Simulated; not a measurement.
## Single-point calculation of Eu$_{2}$BBrN$_{2}$

- system: Eu$_{2}$BBrN$_{2}$ (6 atoms in the cell)
- method: DFT PBE+U, scalar-relativistic, plane waves, PAW, Ueff = 6 eV on Eu f, spin-polarised

The structure derives from a Materials Project entry.

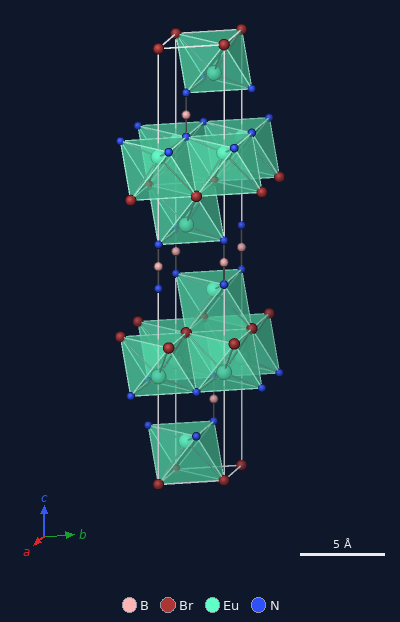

*The structure (polyhedral view of the cell 3 times as large as that of the calculation, set on its symmetry axes, seen slightly off an axis; polyhedra are completed across the faces of the cell). An atom can appear more than once, as a periodic image.*

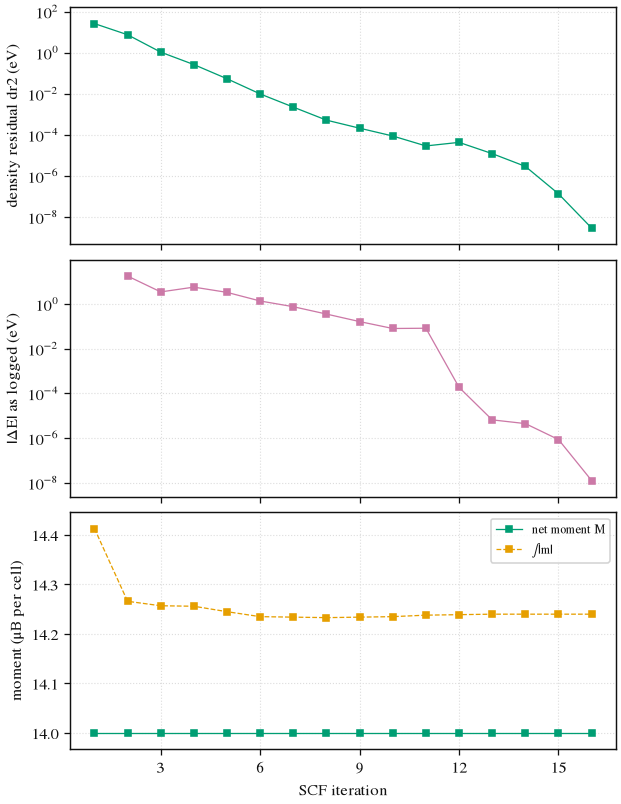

*Convergence of the self-consistent field: density residual dr2, size of the energy change and magnetic moment against the SCF iteration.*

The residual falls almost steadily, with no more than small rises. The net moment stays at 14.0 μB per cell.

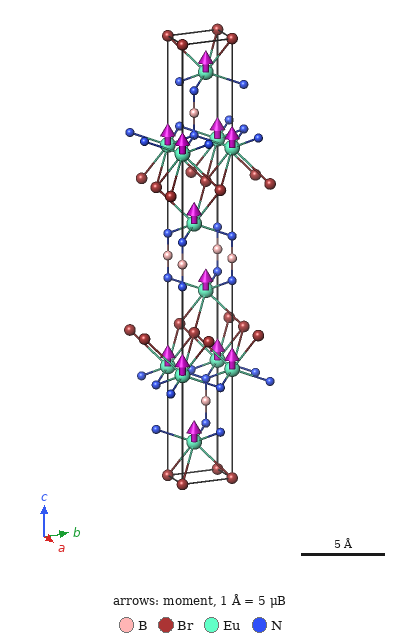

*Magnetic moments of the sites as pink arrows (ball-and-stick view of the cell 3 times as large as that of the calculation, set on its symmetry axes, seen slightly off an axis; bonded neighbours outside the cell are drawn too); small moments hardly show. The run is collinear, so the axis drawn is arbitrary.*

Site moments: Eu3, Eu4 (6.73 μB). They are counted near the atoms and needn't add up to the moment of the cell. Atoms are counted from 1 in the order of the input.

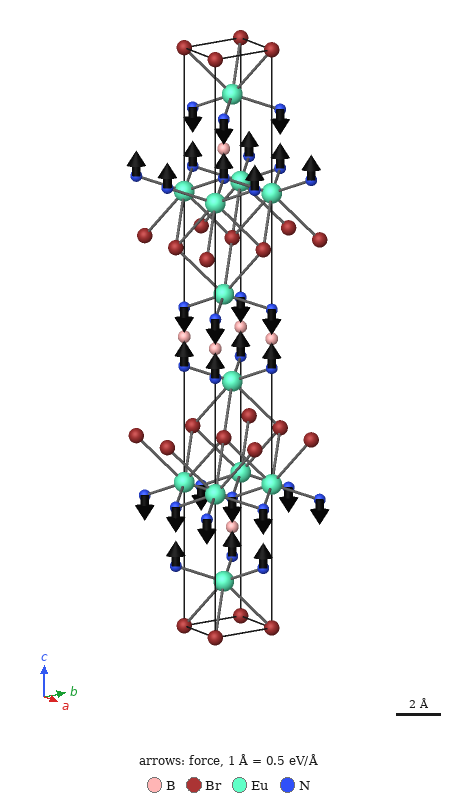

*Forces on the atoms as black arrows (ball-and-stick view of the cell 3 times as large as that of the calculation, set on its symmetry axes, seen slightly off an axis; bonded neighbours outside the cell are drawn too).*

The largest act on N5, N6 (0.59 eV/Å). Atoms are counted from 1 in the order of the input and aren't labelled in the picture. The geometry is not a stationary point of this energy.

The input that produced these results follows, with the program's output.

**The input**
```yaml
crystal:
  lattice:
    - [2.03651541, 1.17578272, 8.94500066]
    - [-2.03651541, 1.17578272, 8.94500066]
    - [0.0, -2.35156543, 8.94500066]
  atoms:
    - { symbol: B, position: [0.5, 0.5, 0.5] }
    - { symbol: Br, position: [0.0, 0.0, 0.0] }
    - { symbol: Eu, position: [0.248169, 0.248169, 0.248169], spin: 7.0 }
    - { symbol: Eu, position: [0.751831, 0.751831, 0.751831], spin: 7.0 }
    - { symbol: "N", position: [0.44936, 0.44936, 0.44936] }
    - { symbol: "N", position: [0.55064, 0.55064, 0.55064] }
basis:
  ecutwfc: 420
kpoints:
  mp_grid: { grid: [6, 6, 6] }
hamiltonian:
  xc: pbe
  hubbard: { sites: [{ species: Eu, l: f, u_eff: 6.0 }] }
scf:
  occupations: { method: gaussian, width: 0.1 }
  lower_state_search: "off"
output:
  forces: true
  stress: true
  eigenvalues: true
  populations: true
  hubbard: { sites: [{ species: Eu, l: f }] }
magnetization:
  spin_polarized: true
```

Launch command:
```bash
dft run input.yaml --threads 8 --pin off --max-ram 14336MiB --backend cpu --events-out ev --progress --plain --runs-dir out
```

**Log**
```
basis.fft_grid_basis auto: the FFT boxes are laid along the combinations [[1, 0, -1], [0, 1, -1], [0, 0, 1]] of the cell's own vectors, 4.073, 4.073 and 9.249 Å long. The dense box has 30×30×64 points. Along the cell's own vectors, as sized, it would have 64×64×64, 4.55 times as many. Of the 12 symmetry operations that the crystal satisfies within crystal.symmetry.tolerance (time reversal apart; of a slab, those that keep its plane) the dense box along the cell's own vectors carries 12, and the one as laid loses 8 of those. basis.fft_grid_basis: typed keeps the cell's own vectors: state it where this run's energies or levels are differenced outside the engine with another run's, or held beside a run that keeps those vectors.
B: projections on atomic orbitals take those of the free atom [He] 2s2 2p1, of charge +0.00 (hamiltonian.pseudopotentials.projection_atoms); the dataset's partial waves leave at most 3.0e-9 of an orbital's norm unspanned inside its sphere
Br: projections on atomic orbitals take those of the free atom [Ar 3d10] 4s2 4p5, of charge +0.00 (hamiltonian.pseudopotentials.projection_atoms); the dataset's partial waves leave at most 2.8e-6 of an orbital's norm unspanned inside its sphere
Eu: projections on atomic orbitals take those of the free atom [Kr 4d10] 4f7 5s2 5p6 5d0 6s2, of charge +0.00 (hamiltonian.pseudopotentials.projection_atoms); the dataset's partial waves leave at most 1.0e-3 of an orbital's norm unspanned inside its sphere
N: projections on atomic orbitals take those of the free atom [He] 2s2 2p3, of charge +0.00 (hamiltonian.pseudopotentials.projection_atoms); the dataset's partial waves leave at most 9.3e-9 of an orbital's norm unspanned inside its sphere
Engine: dft, x86_64-unknown-linux-gnu
Pseudopotentials: kind: paw
Pseudopotential: B, paw, valence charge 3, recommended cutoff 420 eV (normal), B.paw
Pseudopotential: Br, paw, valence charge 7, recommended cutoff 420 eV (normal), Br.paw
Pseudopotential: Eu, paw, valence charge 17, recommended cutoff 420 eV (normal), Eu.paw
Pseudopotential: N, paw, valence charge 5, recommended cutoff 420 eV (normal), N.paw
Functional definition: PBE
  parameter kappa = 0.804
  parameter beta = 0.06672455060314922
  exchange = pbe_x(kappa = kappa, mu = beta*pi^2/3)
  correlation = pbe_c(beta = beta)
Crystal: 6 atoms, lattice volume = 128.513 Å³
Basis set: ecut = 420 eV, 2525 PW (Γ), FFT grids on a1−a3, a2−a3, a3, exchange–correlation on 60×60×128 points (8 copies of the dense FFT grid, shifted against one another)
Bands: 41, of which v1, the nominal top of the filled ones, is band 27 counted from 1 (26 counted from 0)
Symmetry: 12 space group operations
Space group: R-3m (ITA 166), of the structure as read, at distance tolerance 5.0e-5 Å
Magnetic group: BNS 166.97 (UNI 1327), of the structure as read, at distance tolerance 5.0e-5 Å
k-points: 32 of 216
Non-local potential: B, projectors of the file, l = 0: 2, l = 1: 2, l = 2: 1
Non-local potential: Br, projectors of the file, l = 0: 2, l = 1: 2, l = 2: 2
Non-local potential: Eu, projectors of the file, l = 0: 3, l = 1: 2, l = 2: 2, l = 3: 3
Non-local potential: N, projectors of the file, l = 0: 2, l = 1: 2, l = 2: 1
PAW form: soft (Blöchl's): semilocal exchange-correlation on the pseudo side does not see the compensation charge
PAW one-centre angular grid: B, 110 points (default); XC on 64 Gauss nodes
PAW one-centre angular grid: Br, 110 points (default); XC on 64 Gauss nodes
PAW one-centre angular grid: Eu, 590 points (default); XC on 64 Gauss nodes
PAW one-centre angular grid: N, 110 points (default); XC on 64 Gauss nodes
Initial density: superposition of atomic densities (chi_scale 0.1, normalization cell, long waves kept (reshape's long-wave potential 0.42 eV rms))
Starting moments: Σ|m| = 14 μB on 2 of 6 sites
Initial wavefunctions: pseudopotential atomic-orbital guess
Functional: x = pbe(κ = 0.804, μ = 0.2195149727645171), c = pbe(β = 0.06672455060314922)
SCF iter   1: F=—  HF=-21250.477170 eV  |F-HF|=—  |Δ(HF+E_count)|=         —  Δρ=2.56e-1 (↑2.56e-1 ↓2.02e-1)  dr2=2.60e1  dr2_m=5.85e1  M=14.000 μB ∫|m|=14.413 μB  β_m=1.00  ethr=3.10e-3  ⟨swp⟩=6.4  Hψ=10923  notcnv=0
preconditioner: auto → Resta (q_TF=auto, 2.361 Å⁻¹)  ε∞=3.8  [insulator: Δε(μ)=0.829 eV  Ē_g=13.809 eV  σ=0.100 eV  W_gap=1.00  n_scr=30 (ndim 8)  ℏωp=23.2 eV  f_vac=0.000  D(μ)=0.00/eV (n_scr^D=0)  ε∞_Penn≈3.8]
spin=Collinear: Resta preconditioning applied to the charge; magnetization (m = ρ↑ − ρ↓) channel mixes plain (no charge-response kernel on spin).
SCF iter   2: F=—  HF=-21232.537800 eV  |F-HF|=—  |Δ(HF+E_count)|=    1.79e1  Δρ=4.75e-2 (↑4.75e-2 ↓3.05e-2)  dr2=7.45e0  dr2_m=9.65e-1  M=14.000 μB ∫|m|=14.266 μB  β_m=1.00  ethr=3.10e-3  ⟨swp⟩=5.1  Hψ=7497  notcnv=0  defer=258
SCF iter   3: F=—  HF=-21236.026858 eV  |F-HF|=—  |Δ(HF+E_count)|=    3.49e0  Δρ=1.60e-2 (↑1.60e-2 ↓1.38e-2)  dr2=1.06e0  dr2_m=1.63e-2  M=14.000 μB ∫|m|=14.257 μB  β_m=1.00  ethr=3.10e-3  ⟨swp⟩=6.1  Hψ=7002  notcnv=0  defer=264
SCF iter   4: F=—  HF=-21241.751704 eV  |F-HF|=—  |Δ(HF+E_count)|=    5.72e0  Δρ=7.10e-3 (↑6.75e-3 ↓7.10e-3)  dr2=2.63e-1  dr2_m=9.09e-3  M=14.000 μB ∫|m|=14.256 μB  β_m=0.30  ethr=1.96e-3  ⟨swp⟩=4.5  Hψ=6308  notcnv=0  defer=262
SCF iter   5: F=—  HF=-21245.079855 eV  |F-HF|=—  |Δ(HF+E_count)|=    3.33e0  Δρ=5.67e-3 (↑5.67e-3 ↓5.18e-3)  dr2=5.37e-2  dr2_m=2.64e-2  M=14.000 μB ∫|m|=14.245 μB  β_m=0.30  ethr=4.86e-4  ⟨swp⟩=5.5  Hψ=5910  notcnv=0  defer=261
SCF iter   6: F=—  HF=-21246.448302 eV  |F-HF|=—  |Δ(HF+E_count)|=    1.37e0  Δρ=4.91e-3 (↑3.79e-3 ↓4.91e-3)  dr2=9.79e-3  dr2_m=2.10e-2  M=14.000 μB ∫|m|=14.235 μB  β_m=0.30  ethr=9.94e-5  ⟨swp⟩=3.0  Hψ=5726  notcnv=0  defer=261
SCF iter   7: F=—  HF=-21247.208116 eV  |F-HF|=—  |Δ(HF+E_count)|=   7.60e-1  Δρ=4.21e-3 (↑3.98e-3 ↓4.21e-3)  dr2=2.24e-3  dr2_m=1.88e-2  M=14.000 μB ∫|m|=14.234 μB  β_m=0.30  ethr=1.81e-5  ⟨swp⟩=3.0  Hψ=4756  notcnv=0  defer=261
SCF iter   8: F=—  HF=-21247.564010 eV  |F-HF|=—  |Δ(HF+E_count)|=   3.56e-1  Δρ=3.69e-3 (↑3.69e-3 ↓3.36e-3)  dr2=5.20e-4  dr2_m=1.45e-2  M=14.000 μB ∫|m|=14.233 μB  β_m=0.30  ethr=4.15e-6  ⟨swp⟩=2.7  Hψ=4650  notcnv=0  defer=260
SCF iter   9: F=—  HF=-21247.727828 eV  |F-HF|=—  |Δ(HF+E_count)|=   1.64e-1  Δρ=2.82e-3 (↑2.61e-3 ↓2.82e-3)  dr2=2.11e-4  dr2_m=8.65e-3  M=14.000 μB ∫|m|=14.234 μB  β_m=0.30  ethr=9.63e-7  ⟨swp⟩=2.5  Hψ=4582  notcnv=0  defer=260
Mixer restart at iter 9: flushing history
spin-set hold released at iteration 9 (site moments contracting): the magnetisation degrees of freedom join the quasi-Newton model from the next iteration; the mixer history was flushed
SCF iter  10: F=—  HF=-21247.808329 eV  |F-HF|=—  |Δ(HF+E_count)|=   8.05e-2  Δρ=2.29e-3 (↑2.11e-3 ↓2.29e-3)  dr2=8.80e-5  dr2_m=5.69e-3  M=14.000 μB ∫|m|=14.235 μB  β_m=0.64  ethr=3.90e-7  ⟨swp⟩=2.6  Hψ=4976  notcnv=0  defer=260
SCF iter  11: F=—  HF=-21247.890938 eV  |F-HF|=—  |Δ(HF+E_count)|=   8.26e-2  Δρ=5.72e-4 (↑5.72e-4 ↓4.37e-4)  dr2=2.89e-5  dr2_m=2.97e-4  M=14.000 μB ∫|m|=14.238 μB  β_m=0.82  ethr=1.63e-7  ⟨swp⟩=3.1  Hψ=6415  notcnv=0  defer=260
SCF iter  12: F=—  HF=-21247.891124 eV  |F-HF|=—  |Δ(HF+E_count)|=   1.87e-4  Δρ=1.29e-4 (↑7.95e-5 ↓1.29e-4)  dr2=4.31e-5  dr2_m=2.22e-6  M=14.000 μB ∫|m|=14.239 μB  β_m=0.76  ethr=5.35e-8  ⟨swp⟩=2.0  Hψ=4140  notcnv=0  defer=260
SCF iter  13: F=—  HF=-21247.891118 eV  |F-HF|=—  |Δ(HF+E_count)|=   6.54e-6  Δρ=1.07e-4 (↑1.07e-4 ↓2.79e-5)  dr2=1.22e-5  dr2_m=3.85e-6  M=14.000 μB ∫|m|=14.240 μB  β_m=0.63  ethr=5.35e-8  ⟨swp⟩=2.0  Hψ=4082  notcnv=0  defer=260
SCF iter  14: F=—  HF=-21247.891113 eV  |F-HF|=—  |Δ(HF+E_count)|=   4.46e-6  Δρ=4.34e-5 (↑4.34e-5 ↓1.78e-5)  dr2=2.93e-6  dr2_m=5.47e-7  M=14.000 μB ∫|m|=14.240 μB  β_m=0.67  ethr=2.26e-8  ⟨swp⟩=2.0  Hψ=3391  notcnv=0  defer=260
SCF iter  15: F=—  HF=-21247.891113 eV  |F-HF|=—  |Δ(HF+E_count)|=   8.62e-7  Δρ=1.15e-5 (↑1.15e-5 ↓2.67e-6)  dr2=1.35e-7  dr2_m=4.81e-8  M=14.000 μB ∫|m|=14.240 μB  β_m=0.84  ethr=5.42e-9  ⟨swp⟩=2.0  Hψ=3504  notcnv=0  defer=260
SCF iter  16: F=-21247.891113 eV  HF=-21247.891113 eV  |F-HF|=1.74e-9  |Δ(HF+E_count)|=   1.26e-8  Δρ=1.46e-6 (↑1.46e-6 ↓6.42e-7)  dr2=2.91e-9  dr2_m=9.68e-10  M=14.000 μB ∫|m|=14.240 μB  ethr=1.85e-10  ⟨swp⟩=23.5  Hψ=21639  notcnv=0
SCF 1 converged in 16 iterations: F = -21247.891113 eV  dr2 = 2.91e-9
  greatest PAW one-centre occupation: 1.000 electrons in one spin orbital (limit 2), on the Eu atom at site 3 (counted from 0), in its partial waves of l = 0
SCF converged after 16 iterations
Magnetization: 14.0000 μB (34.0000 up, 20.0000 down)
Absolute magnetization: 14.2398 μB (∫|ρ↑−ρ↓|, with the PAW one-centre terms)
Spin contamination: 0.0156 ħ² per cell (⟨S²⟩ above its minimum at these occupations)
Per-site moments (μB) at R_I (Å): [(-0.0021079931437098832, 0.56055635636022), (-0.012122235010566498, 1.352650640782481), (6.727754721159877, 1.028421317654716), (6.727754721159873, 1.0284213176547161), (-0.030210659659976345, 0.5605563563602208), (-0.030210659659976328, 0.56055635636022)]
Free energy (F): -21247.891113 eV
Harris-Foulkes:  -21247.891113 eV  (|F-HF|=1.74e-9)
Internal energy: -21247.891113 eV  (E = F + TS)
E sigma→0 (E₀):  -21247.891113 eV
Fermi energy:    8.271772 eV
--- Per-component energies (eV) ---
  E_band       = -98.760231
  E_kinetic    = 1143.790789
  E_local      = -5231.974889  (includes V_loc(G=0)·N_el)
  E_nonlocal   = 1136.880916
  E_hartree    = 2050.574418
  E_xc         = -770.426532
  E_vxc        = -698.831423  (∫ρ·V_xc dr)
  E_hubbard    = 0.259447  (on-site DFT+U / exact-exchange correction)
  E_vhub       = -41.405724  (the Hubbard potential's part of the band-sum identity)
  E_paw        = -15364.117395  (= ΣΔE_a)
  E_vpaw       = -508.369824  (= ΣTr[D̂ρ^β])
  E_aug_tail   = 0.000188  (compensation charges beyond the density's cutoff)
  E_ewald      = -4212.878056
  E_smearing   = -0.000000  (= −TS)
  E_closure    = 0.000000  (closes the sum)
  Σ components = -21247.891113   (vs F -21247.891113, Δ=0.00e0)
--- Forces (eV/Å), atoms counted from 1 ---
  atom   1  B      0.00000000     0.00000000     0.00000000
  atom   2  Br    -0.00000000     0.00000000     0.00000000
  atom   3  Eu     0.00000000     0.00000000     0.11584762
  atom   4  Eu     0.00000000    -0.00000000    -0.11584762
  atom   5  N      0.00000000     0.00000000     0.59108314
  atom   6  N      0.00000000    -0.00000000    -0.59108314
  max |Σ_I F_I| component: 1.11e-16 eV/Å
--- Stress (GPa, compression-positive) ---
        0.923994       0.000000       0.000000
        0.000000       0.923994      -0.000000
        0.000000      -0.000000      -0.965588
  P = ⅓ Tr σ = 0.2941 GPa (2.941 kbar)
--- Band table (eV; the first three rows and the last of 64) ---
  k-point 0 ↑: bands = ["-31.6832", "-31.6822", "-10.9305", "-10.7934", "-10.4495", "-10.4495", "-10.4492", "-10.4492", "-7.8594", "-6.7190", "-6.2231", "2.7604", "2.9293", "4.2427", "4.2427", "4.3730", "4.7992", "4.7992", "5.7989", "5.7989", "6.7498", "6.7619", "6.8109", "6.8109", "6.8523", "6.8523", "6.8586", "6.9567", "6.9569", "7.0530", "7.0530", "7.0997", "7.0997", "7.1370", "9.1317", "11.0606", "11.8498", "11.8498", "11.9549", "11.9549", "12.4177"]
  k-point 1 ↑: bands = ["-31.6792", "-31.6785", "-10.8901", "-10.7834", "-10.5890", "-10.5660", "-10.4691", "-10.4683", "-7.7873", "-6.6645", "-6.1401", "2.8541", "3.0796", "4.1633", "4.2123", "4.2887", "4.3216", "4.6989", "5.8233", "5.8948", "6.7611", "6.7749", "6.8067", "6.8076", "6.8191", "6.8472", "6.8861", "6.9387", "6.9494", "6.9639", "7.0065", "7.0658", "7.1786", "7.2698", "9.8684", "10.9428", "11.2666", "11.9161", "11.9579", "12.3058", "12.3266"]
  k-point 2 ↑: bands = ["-31.6711", "-31.6709", "-10.8751", "-10.8583", "-10.7477", "-10.7026", "-10.5079", "-10.5066", "-7.7028", "-6.5395", "-5.9981", "2.9544", "3.3243", "3.5636", "4.0015", "4.2593", "4.3454", "4.5373", "5.8512", "6.0762", "6.7724", "6.7892", "6.7998", "6.8213", "6.8292", "6.8339", "6.8619", "6.8973", "6.9150", "6.9246", "6.9995", "7.0062", "7.2760", "7.3224", "10.3597", "10.7226", "11.1543", "11.8242", "12.2965", "12.5713", "13.0625"]
  k-point 31 ↓: bands = ["-28.5555", "-28.5553", "-8.9441", "-8.7760", "-8.0974", "-8.0974", "-8.0968", "-8.0968", "-7.6304", "-6.5305", "-6.0133", "2.5726", "3.8823", "3.9658", "4.4981", "4.4981", "4.7087", "4.7087", "6.2942", "6.2942", "10.1057", "10.7251", "11.7488", "12.1969", "12.1969", "13.2314", "13.2314", "13.3001", "13.4102", "13.4102", "15.7945", "15.9328", "15.9328", "15.9576", "15.9576", "16.3338", "16.8249", "16.8498", "17.3092", "17.3092", "17.4215"]
Occupation matrices written to [file]
--- Löwdin populations: 6 sites ---
  site symbol       q [e]    m [muB]
     0      B      2.8466     0.0051
     1     Br      7.0627    -0.0202
     2     Eu     16.4423     7.0545
     3     Eu     16.4423     7.0545
     4      N      5.5464    -0.0506
     5      N      5.5464    -0.0506
  spilling = 0.002098 (of n_electrons = 54.000000)
--- Occupation matrices: 2 shells (run DFT+U table (all-electron-ortho-atomic); ε = 1.58e-4) ---
  Eu2 f_4F: site group C3v (3m)
  Eu2 f_4F up     Tr n = 6.9720  λ = 0.987 0.996 0.996 0.998 0.998 0.998 0.999  [y(3x2-y2) 0.73 A1(1.00) | 2× z(x2-y2) 0.26 E(1.00) | x(x2-3y2) 1.00 A2(1.00) | 2× xz2 0.26 E(1.00) | z3 0.73 A1(1.00)]
  Eu2 f_4F dn     Tr n = 0.0155  λ = 0.000 0.002 0.002 0.002 0.003 0.003 0.004  [z3 0.71 A1(1.00) | 2× xz2 0.44 E(1.00) | x(x2-3y2) 1.00 A2(1.00) | 2× z(x2-y2) 0.44 E(1.00) | y(3x2-y2) 0.71 A1(1.00)]
  Eu3 f_4F: site group C3v (3m)
  Eu3 f_4F up     Tr n = 6.9720  λ = 0.987 0.996 0.996 0.998 0.998 0.998 0.999  [y(3x2-y2) 0.73 A1(1.00) | 2× z(x2-y2) 0.26 E(1.00) | x(x2-3y2) 1.00 A2(1.00) | 2× xz2 0.26 E(1.00) | z3 0.73 A1(1.00)]
  Eu3 f_4F dn     Tr n = 0.0155  λ = 0.000 0.002 0.002 0.002 0.003 0.003 0.004  [z3 0.71 A1(1.00) | 2× xz2 0.44 E(1.00) | x(x2-3y2) 1.00 A2(1.00) | 2× z(x2-y2) 0.44 E(1.00) | y(3x2-y2) 0.71 A1(1.00)]
  Tr n, λ and their labels are of the run-group-symmetrised matrices; stabiliser: 12 of 24 elements of G0×{1,Θ} (closed), max defect 9.8e-16 at τ = 3.3e-5
```

**File populations.tsv**
```
# site	symbol	l	j	q_up	q_dn
# orbitals = lowdin
# n_electrons = 54.000000
# spilling = 0.002098
# projection_atom_B: [He] 2s2 2p1
# projection_atom_Br: [Ar 3d10] 4s2 4p5
# projection_atom_Eu: [Kr 4d10] 4f7 5s2 5p6 5d0 6s2
# projection_atom_N: [He] 2s2 2p3
0	B	0_2S	-	0.333630	0.332358
0	B	1_2P	-	1.092227	1.088396
1	Br	0_4S	-	0.868760	0.867266
1	Br	1_4P	-	2.652493	2.674153
2	Eu	0_5S	-	0.976353	0.978625
2	Eu	0_6S	-	0.165533	0.146516
2	Eu	1_5P	-	2.986648	2.980090
2	Eu	2_5D	-	0.643463	0.566585
2	Eu	3_4F	-	6.976381	0.022101
3	Eu	0_5S	-	0.976353	0.978625
3	Eu	0_6S	-	0.165533	0.146516
3	Eu	1_5P	-	2.986648	2.980090
3	Eu	2_5D	-	0.643463	0.566585
3	Eu	3_4F	-	6.976381	0.022101
4	N	0_2S	-	0.673298	0.682739
4	N	1_2P	-	2.074608	2.115783
5	N	0_2S	-	0.673298	0.682739
5	N	1_2P	-	2.074608	2.115783
```

**Summary**

```csv
quantity,value
outcome,converged
space group (tolerance 0.01 Å),R-3m (166)
electrons treated,54
free energy,−21247.8911 eV
Fermi energy,8.272 eV
gap on the k-point mesh,1.74 eV
net moment of the cell,14.00 μB
integrated absolute moment,14.24 μB
pressure,0.29 GPa
largest force (length of the vector),0.591 eV/Å
hardware,"8 threads of AMD EPYC (Zen 5), 32 GiB of memory available, shared host"
wall time,2.6 s (CPU time 18 s)
peak memory,0.98 GiB
```

**Notes**

The electronic state found may not be the lowest one. DFT+U on an f shell has many self-consistent states, and spin–orbit coupling is left out here.
